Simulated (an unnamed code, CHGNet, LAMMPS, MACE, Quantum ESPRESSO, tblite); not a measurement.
# How stiff is amorphous 32Ga2O3-68GeO2 (mol %) (69 atoms)? Programs compared

Aim: pressure against volume for amorphous 32Ga2O3-68GeO2 (mol %) (69 atoms), with plane waves as the reference.

Results are calculated, not measured.

## (1) Set-up

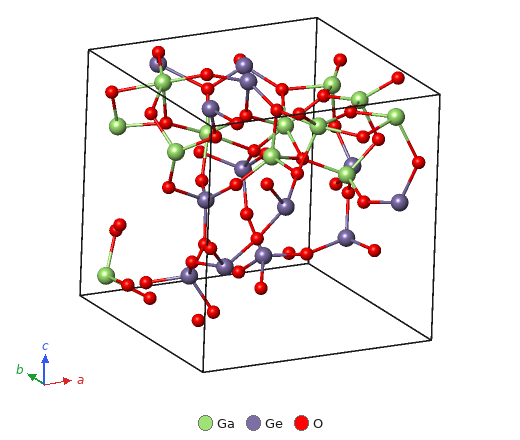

The cell (gallium green, germanium purple, oxygen red). Bonds to atoms that aren't drawn are left out. Some periodic images of atoms are drawn too.

The cell holds 69 atoms (12 Ga, 13 Ge and 44 O), with edges of 10.33, 10.33 and 10.33 Å. Recipe: 69 atoms (12 Fe, 13 Ge, 44 O) placed at random at 3.56 g/cm³, melted at 5000 K for 10 ps at fixed volume with the Morse and Coulomb pair potential with partial charges (Pedone, Malavasi, Menziani, Cormack and Segre, J. Phys. Chem. B 110, 11780 (2006)). Quenched from 5000 K to 300 K at 20 K/ps and fixed volume, held 5 ps, then minimised at fixed cell. Then Fe was replaced by Ga and the cell scaled by 1.006 (the potential has no terms for the new elements, so the cell is a start for a DFT relaxation). Then the atoms were relaxed with MACE MPA-0 medium in the fixed cell.

Bonds by pair of elements; cutoffs follow the first minimum of g(r), held within bounds set by covalent radii, and pairs that aren't listed don't count as bonded:

```csv
pair A-B,cutoff (Å),bonds,mean length (Å),spread (Å),shortest (Å),B about A,A about B
O-Ge,2.08,52,1.79,0.043,1.72,1.18,4
O-Ga,2.38,55,1.96,0.104,1.79,1.25,4.58
```

## (2) The reference input

Quantum ESPRESSO 7.5: Kohn-Sham DFT, PBE, SSSP efficiency 1.3.0 pseudopotentials, plane waves. Its input, pw.in, for the unchanged cell:

```
&control
  calculation = 'scf'
  pseudo_dir = './pseudo'
  outdir = './tmp'
  disk_io = 'none'
  tprnfor = .true.
  tstress = .true.
/
&system
  ibrav = 0
  nat = 69
  ntyp = 3
  ecutwfc = 70
  ecutrho = 560
  nosym = .true.
  occupations = 'smearing'
  smearing = 'fd'
  degauss = 0.003675
/
&electrons
  conv_thr = 3.5e-07
  electron_maxstep = 100
  mixing_beta = 0.4
  mixing_mode = 'plain'
  diagonalization = 'david'
/
ATOMIC_SPECIES
Ga 69.723 Ga.upf
Ge 72.630 Ge.upf
O 15.999 O.upf
CELL_PARAMETERS angstrom
10.32770 0.00000 0.00000
0.00000 10.32770 0.00000
0.00000 0.00000 10.32770
ATOMIC_POSITIONS crystal
Ga 0.79743 0.35192 0.58921
Ga 0.07435 0.93230 0.09167
Ga 0.06289 0.86028 0.72346
Ga 0.38782 0.72989 0.69245
[... 63 atom lines left out ...]
O 0.71699 0.74556 0.82363
O 0.27795 0.10844 0.47331
K_POINTS gamma
```

```console
$ OMP_NUM_THREADS=1 pw.x -in pw.in > output.txt
```

It took 21 min on 1 MPI rank of Arm Neoverse V1, shared host; peak memory 3.7 GiB.

It converged with an r.m.s. force component of 0.095 eV/Å and a pressure of -3.6 GPa.

## (3) The levels

Every level solves the same cells as single points. CPU time is summed over a level's finished runs, on a host shared with the other runs, so it is rough; the force column is the median over cells of the r.m.s. difference of force components from the reference.

```
            level                      basis or training data  k-points  runs finished  CPU time  peak memory (GiB)  force difference (meV/Å)
          QE, PBE     plane waves, SSSP efficiency, 70/560 Ry         Γ         3 of 3    69 min                3.9                 reference
  tblite GFN1-xTB  tight binding with its own dispersion term         Γ         3 of 3         -                  -                       365
     CHGNet 0.3.0          trained on PBE(+U) plane-wave data         -         3 of 3         -                  -                       107
MACE MPA-0 medium          trained on PBE(+U) plane-wave data         -         3 of 3         -                  -                        94
```

The reference's own r.m.s. force component runs from 92 to 95 meV/Å over these cells. MACE MPA-0 medium relaxed the atoms, so in the cells that it relaxed its own forces are small, and its entry isn't an independent test there.

## (4) Pressure against volume

The cell is scaled evenly, and at each volume MACE MPA-0 medium relaxes the atoms again before the single points. The unchanged volume is 15.965 Å³ an atom. Pressures in GPa:

```csv
level,-3 %,0,+3 %
"QE, PBE",-2.06,-3.56,-4.36
tblite GFN1-xTB,-2.67,-3.82,-4.54
CHGNet 0.3.0,-1.73,-3.09,-3.88
MACE MPA-0 medium,-1.69,-3.11,-3.85
```

Energy less that of the unchanged cell at the same level, in meV an atom:

```csv
level,-3 %,+3 %
"QE, PBE",-7.79,9.85
tblite GFN1-xTB,-0.51,-5.45
CHGNet 0.3.0,-6.68,8.39
MACE MPA-0 medium,-7.30,9.96
```

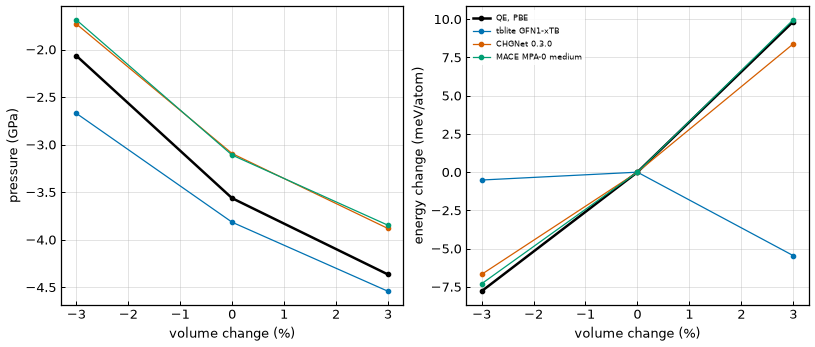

Pressure and energy against volume, by level.

## (5) Moduli

From the three volumes nearest the unchanged one: B from the slope of pressure against ln V and from the curvature of the energy, the pressure that the slope of the energy implies, and the volume change at which the printed pressure crosses zero (a dash if it doesn't within the range).

```csv
level,B from pressures (GPa),B from energies (GPa),printed pressure (GPa),pressure from energies (GPa),zero pressure at (%)
"QE, PBE",38.4,23.0,-3.56,-2.95,-
tblite GFN1-xTB,31.2,-66.5,-3.82,0.83,-
CHGNet 0.3.0,35.9,19.0,-3.09,-2.52,-
MACE MPA-0 medium,36.0,29.7,-3.11,-2.89,-
```

As a check by hand on the reference: from -3 to +3 % the pressure falls by 2.30 GPa while ln V grows by 0.0600, a ratio of 38.3 GPa.

Gap between the highest filled and the lowest empty level on the runs' k-points, in eV:

```csv
level,-3 %,0,+3 %
"QE, PBE",1.19,1.11,1.19
```

## (6) What came out

The plane-wave reference (PBE) gives a bulk modulus of 38.4 GPa from its pressures, at a volume where its pressure is -3.56 GPa, and the pressure stays negative over the whole range. Learned potentials: CHGNet 0.3.0 35.9 GPa (-7 %) and MACE MPA-0 medium 36.0 GPa (-6 %); their pressures lie +0.45 to +0.47 GPa from the reference's. Tight binding: tblite GFN1-xTB 31.2 GPa (-19 %); its pressure lies -0.25 GPa from the reference's.

Moduli from the energies run from -67 to 30 GPa and part from those from pressures by as much as -313 % (tblite GFN1-xTB); they rest on small differences of energy. A negative modulus (tblite GFN1-xTB) is no property of the material. Where other levels give a positive one on the same cells, the fault lies with that level's energies; else the atoms may sit in unlike minima at the volumes used. Printed pressure and the slope of the energy part noticeably for tblite GFN1-xTB; the atoms move along a path that isn't these levels' own, so their forces do work along it, and an error in the stress can't be told from that. The reference's gap changes unevenly as the cell grows, from 1.19 eV at -3 % to 1.19 eV at +3 %.

**Limits.** The atoms follow MACE MPA-0 medium, not each level's own minimum, so these moduli only approach relaxed ones and hang on that choice. Three points at finite strain give rough moduli, at the given volume rather than at zero pressure. Pressures at a fixed plane-wave cutoff or in a small atom-centred basis hold some basis error. The quench rate of 20 K/ps is many orders above laboratory rates, so the cell is likely richer in defects and strain than a real sample. The reference samples only Γ, in a cell whose shortest periodic width is 10 Å. The reference isn't exact: its cutoffs and mesh weren't converged further here. Spin–orbit coupling is left out. Where levels are smeared, the DFT runs use Fermi–Dirac occupations at 580 K (0.05 eV), and energies are free energies.

[Logs are printed without paths, hosts, clocks, repeated set-up lines and the standing remarks that a program may print on its own settings, such as how far it seeks lower states.]

[Hosts, paths, dates, database ids (printed as entryN), source tags and the programs' standing remarks are cut or masked in the printed files.]
